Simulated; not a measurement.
## Run report: SnHOF$_{3}$, single-point calculation

SnHOF$_{3}$, multiplicity 5, computed with UKS PBE-QIDH/def2-mTZVPP.

Some settings of this run were made unusual or wrong on purpose. The geometry comes from this level: PBE0-D4/def2-TZVP.

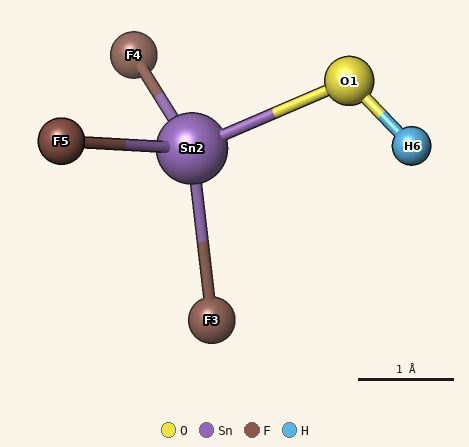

**Figure 1.** The input geometry (ball-and-stick view, seen at a tilt; atoms are numbered from 1 in the order of the input). Sticks mark near contacts. Bond lengths as drawn: F–Sn 1.88 to 1.89 Å, H–O 0.96 Å and O–Sn 1.92 Å.

Outcome

```json
{"quantity": "outcome", "value": "converged"}
{"quantity": "total energy", "value": "−16025.8591 eV"}
{"quantity": "mean-field energy", "value": "−16016.6369 eV"}
{"quantity": "⟨S²⟩", "value": "6.014"}
{"quantity": "SCF solution under orbital rotations", "value": "stable"}
{"quantity": "hardware", "value": "4 threads of Arm Neoverse V1, 23 GiB of memory available, shared host"}
{"quantity": "wall time", "value": "17 s (CPU time 64 s)"}
{"quantity": "peak memory", "value": "0.64 GiB"}
```

What went wrong

A setting was made wrong on purpose: spin. The program still converged; that alone doesn't make its numbers results for the intended system.

Input
```yaml
crystal:
  periodic: [false, false, false]
  atoms:
    - {symbol: O, position_ang: [-0.656564, 0.613006, 1.266492]}
    - {symbol: Sn, position_ang: [0.260543, -0.244604, -0.183861]}
    - {symbol: F, position_ang: [-0.653649, 0.045188, -1.812337]}
    - {symbol: F, position_ang: [0.403152, -2.096911, 0.113194]}
    - {symbol: F, position_ang: [2.021269, 0.390799, -0.394440]}
    - {symbol: H, position_ang: [-1.332651, 1.228522, 0.964851]}
basis:
  gaussian: {orbitals: def2-mTZVPP}
magnetization: {spin_polarized: true, initial_magnetization: 4}
hamiltonian: {xc: {name: PBE-QIDH}, pseudopotentials: {relativity: scalar}}
```

Run as:
```bash
dft run in.yaml --threads 4 --pin off --events-out ev --progress --plain --max-ram 10444MiB
```

Log
```
Functional definition: PBE-QIDH
  name "PBE-QIDH"
  cite "Brémond, Sancho-García, Pérez-Jiménez & Adamo, J. Chem. Phys. 141, 031101 (2014) doi:10.1063/1.4890314"
  cite "Perdew, Burke & Ernzerhof, Phys. Rev. Lett. 77, 3865 (1996) doi:10.1103/PhysRevLett.77.3865"
  parameter a = 3^(-1/3)
  parameter c = 1/3
  exchange = (1 - a)*pbe_x + a*exact_x
  correlation = (1 - c)*pbe_c + c*(mp2_os + mp2_ss)
1323 factors; integrals over basis functions are off by at most 3.9e-4 eV
mean field evaluation 1: about -16006.5134 eV, gradient 4.3e1 eV
mean field evaluation 2: about -16006.5681 eV, gradient 4.3e1 eV
mean field evaluation 4: about -16012.2392 eV, gradient 2.5e1 eV
mean field evaluation 8: about -16014.9162 eV, gradient 3.5e0 eV
mean field evaluation 16: about -16016.3367 eV, gradient 2.1e0 eV
mean field evaluation 32: about -16016.6369 eV, gradient 3.1e-2 eV
mean field evaluation 64: about -16016.5345 eV, gradient 1.4e0 eV
mean field evaluation 96: about -16012.1412 eV, gradient 5.3e0 eV
mean field -16016.63689520 eV, -588.6005494322 hartree, gradient 2.9e-6 eV, S^2 6.014118; 6 other end points of the search recorded, 0 dependent functions left out
8 core orbitals not correlated: weight in the atoms' cores, before any rotation towards them, 1.000 or more for the frozen orbitals, at most 0.000 for the correlated occupied ones
reference -16016.63691471 eV, -588.6005501490 hartree; 23, 19 occupied and 106, 110 virtual orbitals, 1323 factors
second order -27.66643228 eV of doubles, -0.00000000 eV of singles
Total energy: -16025.85905880 eV, -588.9394576935 hartree
Relativity: scalar
```
